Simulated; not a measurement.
# Al₂H (doublet): from Hartree-Fock to the top rungs at distance Al1–H3 = 1.619 Å, cc-pVDZ, part 2 of 2

Gaussian basis; cc-pVDZ, core rule «outside noble gas», up to 10 orbitals frozen.

## Step 11: CASSCF and MRCISD+Q, 7 electrons in 9 orbitals

in.yaml

```yaml
crystal:
  periodic: [false, false, false]
  atoms:
    - {symbol: Al, position_ang: [0.000000, 0.000000, 0.352569]}
    - {symbol: Al, position_ang: [0.000000, 0.000000, -2.324369]}
    - {symbol: H, position_ang: [0.000000, 0.000000, 1.971799]}
basis:
  gaussian: {orbitals: cc-pVDZ}
magnetization: {spin_polarized: false, initial_magnetization: 1}
correlation: {method: fic_mrcisd_q, electrons: outside_noble_gas, active_space: {window: {electrons: 7, orbitals: 9}, shells: [{species: Al, l: s, shell: 3}, {species: Al, l: p, shell: 3}, {species: H, l: s, shell: 1}]}}
```

Run with:

```bash
dft run in.yaml --threads 1 --pin off --events-out ev --progress --plain --max-ram 2393MiB
```

Standard output, cut to the lines that bear on the results:

```text
Functional definition: HF
  name "HF"
  cite "Fock, Z. Phys. 61, 126 (1930) doi:10.1007/BF01340294"
  parent pbe
[...]
742 factors; integrals over basis functions are off by at most 1.8e-7 eV
[...]
mean field -13179.64001707 eV, -484.3428371464 hartree, gradient 2.7e-6 eV, S^2 0.750000; 4 other end points of the search recorded, 0 dependent functions left out
reference -13179.64001707 eV, -484.3428371464 hartree; 14, 13 occupied and 27, 28 virtual orbitals, 742 factors
state -13181.50829150 eV, -484.4114949656 hartree
contracted CI cycle   1: correlation 0.00000000 eV, 0.0000000000 hartree, residual 7.96e0 eV
contracted CI cycle   2: correlation -1.65526479 eV, -0.0608298590 hartree, residual 1.87e0 eV
contracted CI cycle   3: correlation -1.74579329 eV, -0.0641567201 hartree, residual 4.43e-1 eV
contracted CI cycle   4: correlation -1.75049503 eV, -0.0643295057 hartree, residual 1.18e-1 eV
contracted CI cycle   5: correlation -1.75081601 eV, -0.0643413017 hartree, residual 3.26e-2 eV
contracted CI cycle   6: correlation -1.75083966 eV, -0.0643421709 hartree, residual 9.31e-3 eV
contracted CI cycle   7: correlation -1.75084151 eV, -0.0643422386 hartree, residual 2.49e-3 eV
contracted CI cycle   8: correlation -1.75084166 eV, -0.0643422442 hartree, residual 7.39e-4 eV
state -13181.50829150 eV, -484.4114949656 hartree; corrected -13183.36467620 eV, -484.4797158448 hartree
Total energy: -13183.36467620 eV, -484.4797158448 hartree
Checks for a lower state left out: starts, orbital_swaps
```

Run time: 3.7 s. Hardware: 1 thread of Intel Xeon Platinum 8488C, shared host; peak memory 0.35 GiB.

From the report: 2,652 determinants; active occupations 1.97, 1.94, 1.87, 0.99, 0.07, 0.05, 0.05, 0.04, 0.02.

## Step 12: CASSCF and NEVPT2, 7 electrons in 9 orbitals

in.yaml

```yaml
crystal:
  periodic: [false, false, false]
  atoms:
    - {symbol: Al, position_ang: [0.000000, 0.000000, 0.352569]}
    - {symbol: Al, position_ang: [0.000000, 0.000000, -2.324369]}
    - {symbol: H, position_ang: [0.000000, 0.000000, 1.971799]}
basis:
  gaussian: {orbitals: cc-pVDZ}
magnetization: {spin_polarized: false, initial_magnetization: 1}
correlation: {method: sc_nevpt2, electrons: outside_noble_gas, active_space: {window: {electrons: 7, orbitals: 9}, shells: [{species: Al, l: s, shell: 3}, {species: Al, l: p, shell: 3}, {species: H, l: s, shell: 1}]}}
```

Same command.

Standard output:

```text
Functional definition: HF
  name "HF"
  cite "Fock, Z. Phys. 61, 126 (1930) doi:10.1007/BF01340294"
  parent pbe
  exchange = exact_x
  correlation = 0
742 factors; integrals over basis functions are off by at most 1.8e-7 eV
mean field evaluation 1: about -13179.0684 eV, gradient 7.2e0 eV
mean field evaluation 2: about -13179.0695 eV, gradient 7.2e0 eV
mean field evaluation 4: about -13179.6187 eV, gradient 9.0e-1 eV
mean field evaluation 8: about -13179.6400 eV, gradient 1.9e-2 eV
mean field evaluation 16: about -13179.6390 eV, gradient 2.2e-1 eV
mean field -13179.64001707 eV, -484.3428371464 hartree, gradient 2.7e-6 eV, S^2 0.750000; 4 other end points of the search recorded, 0 dependent functions left out
reference -13179.64001707 eV, -484.3428371464 hartree; 14, 13 occupied and 27, 28 virtual orbitals, 742 factors
state -13181.50829150 eV, -484.4114949656 hartree
state -13181.50829150 eV, -484.4114949656 hartree; corrected -13182.79425810 eV, -484.4587533663 hartree
Total energy: -13182.79425810 eV, -484.4587533663 hartree
Checks for a lower state left out: starts, orbital_swaps
```

Wall time 2.4 s (1 thread of Intel Xeon Platinum 8488C, shared host).

From the report: 2,652 determinants; active occupations 1.97, 1.94, 1.87, 0.99, 0.07, 0.05, 0.05, 0.04, 0.02.

## Step 13: Natural occupations

Natural occupations of the CASSCF valence state about the gap (report; correlated orbitals 1 to 9): 1.975, 1.940, 1.872, 0.991, 0.068, 0.052, 0.050, 0.037, 0.016. The count of effectively unpaired electrons, Σ n²(2 − n)², is 1.12; a single determinant of this spin has 1.

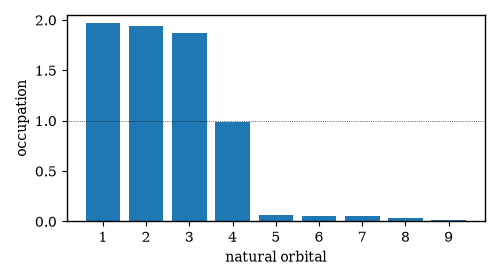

Natural occupations of the CASSCF valence state.

## Step 14: The ladder

The yardstick is UCCSDT(Q), where the cluster series has nearly closed. Rows without a time come out of other runs: HF, MP2 and CCSD of CCSD(T), CCSDT of CCSDT(Q), CASSCF and MRCISD of the multireference runs. The times of RCCSD(T), UCCSD(T) include forces.

Differences are taken before rounding.

```csv
method,energy from the lowest RHF (kJ/mol),from UCCSDT(Q) (kJ/mol),time
RHF,0.0,+359.4,
UHF,-10.3,+349.1,0.57 s
RMP2,-255.3,+104.1,
UMP2,-253.4,+106.0,
CISD,-318.8,+40.6,0.6 s
RCCSD,-342.3,+17.0,
UCCSD,-342.5,+16.9,
RCCSD(T),-354.6,+4.8,1.8 s
UCCSD(T),-354.5,+4.9,3.3 s
BCCD(T),-354.7,+4.7,1.3 s
RCCSDT,-358.7,+0.7,
UCCSDT,-358.7,+0.7,
RCCSDT(Q),-359.4,0.0,4.3 s
UCCSDT(Q),-359.4,0,7 s
CASSCF pair,-42.4,+317.0,
NEVPT2 pair,-256.9,+102.5,1.2 s
CASSCF valence,-180.3,+179.1,
NEVPT2 valence,-304.3,+55.1,2.4 s
MRCISD valence,-349.2,+10.2,
MRCISD+Q valence,-359.4,0.0,3.7 s
```

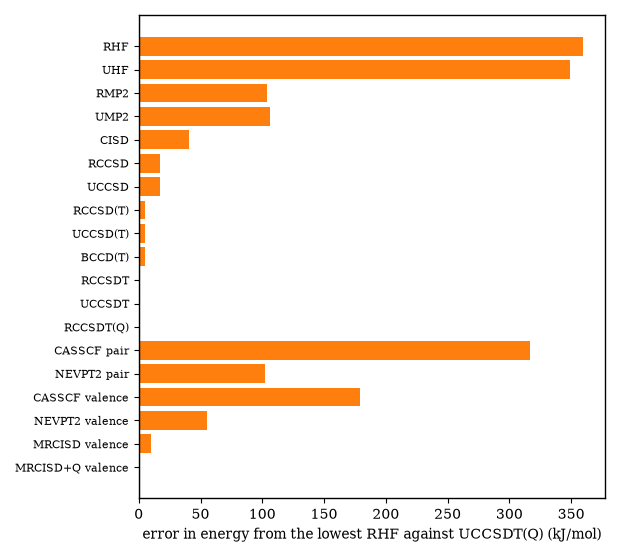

How far each level lands from UCCSDT(Q).

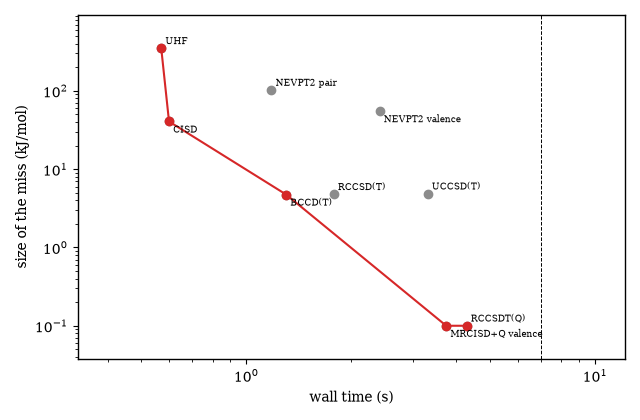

Miss against cost. Red marks the levels that no quicker level drawn beats (of those quicker than the yardstick), and the dashed line is the time of UCCSDT(Q). Misses under 0.1 kJ/mol are drawn at that value. Times are from a shared host.

Not comparable, so not listed: CASSCF and MRCISD+Q, 3 electrons in 3 orbitals (they don't share determinant, frozen orbitals or solution with the rows shown, or repeat one).

## Step 15: What came out

The summary covers parts 1 to 2.

| quantity | value |
| --- | --- |
| UCCSDT(Q) below the RHF energy | -3.7249 eV |
| RMP2 from UCCSDT(Q) | +104.1 kJ/mol |
| UMP2 from UCCSDT(Q) | +106.0 kJ/mol |
| RCCSD from UCCSDT(Q) | +17.0 kJ/mol |
| RCCSD(T) from UCCSDT(Q) | +4.8 kJ/mol |
| UCCSD(T) from UCCSDT(Q) | +4.9 kJ/mol |
| RCCSDT(Q) from UCCSDT(Q) | 0.0 kJ/mol |
| NEVPT2 pair from UCCSDT(Q) | +102.5 kJ/mol |
| NEVPT2 valence from UCCSDT(Q) | +55.1 kJ/mol |
| MRCISD+Q valence from UCCSDT(Q) | 0.0 kJ/mol |
| levels within 1 kcal/mol (43 meV) | RCCSDT, UCCSDT, RCCSDT(Q), MRCISD+Q valence |
| T1 diagnostic | 0.023 |
| effectively unpaired electrons | 1.12 |

RCCSD(T) misses by +4.8 kJ/mol, 1.3 % of the correlation energy. One determinant dominates. Of the multireference levels listed MRCISD+Q valence comes nearest in total energy (0.0 kJ/mol), which doesn't show that its space is the better one. Coupled cluster took another determinant than the lowest Hartree-Fock one. These misses are within one basis, not against nature; the frozen cores of restricted and unrestricted runs differ, which can shift their rows.

For cost: RCCSDT(Q) gets within 0.0 kJ/mol in 4.3 s, where UCCSDT(Q) took 7 s; the quickest level in the cost chart, UHF, takes 0.57 s and misses by 349.1 kJ/mol.
